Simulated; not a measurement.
# Spin waves in Li₂CoCl₄

Li₂CoCl₄ in the orthorhombic space group Cmmm, a = 7.238 Å, b = 9.831 Å and c = 3.589 Å. Magnons computed with PBEsol with a Hubbard term (U − J = 3.5 eV on Co, a chosen value on which the result depends), from exchange couplings between the atomic moments.

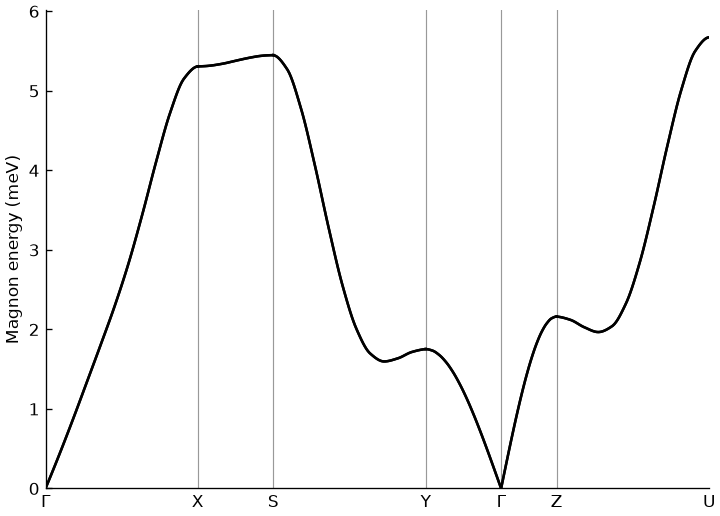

The order computed is antiferromagnetic, with moments of 2.54 μB on Co. It is the lowest of the few orders that were tried for this material, which needn't be the order found in nature. Two branches, one for each magnetic atom of the cell and coinciding, reach up to 5.7 meV, at U. From Γ towards X the energy starts out roughly in proportion to the wavevector, as it should in an antiferromagnet. The path runs in the Brillouin zone of the magnetic cell, which is smaller than that of the crystal. Spin–orbit coupling, which would open a small gap at Γ, is left out.

The run (SCF, exchange couplings and bands, from a saved state, PBEsol+U, spin-polarised, Li2CoCl4, 14 atoms, k-mesh 3×6×8, cutoff 420 eV) took 12 min on 8 threads of Arm Neoverse V2, shared host. The earlier runs whose files it reads are not counted.
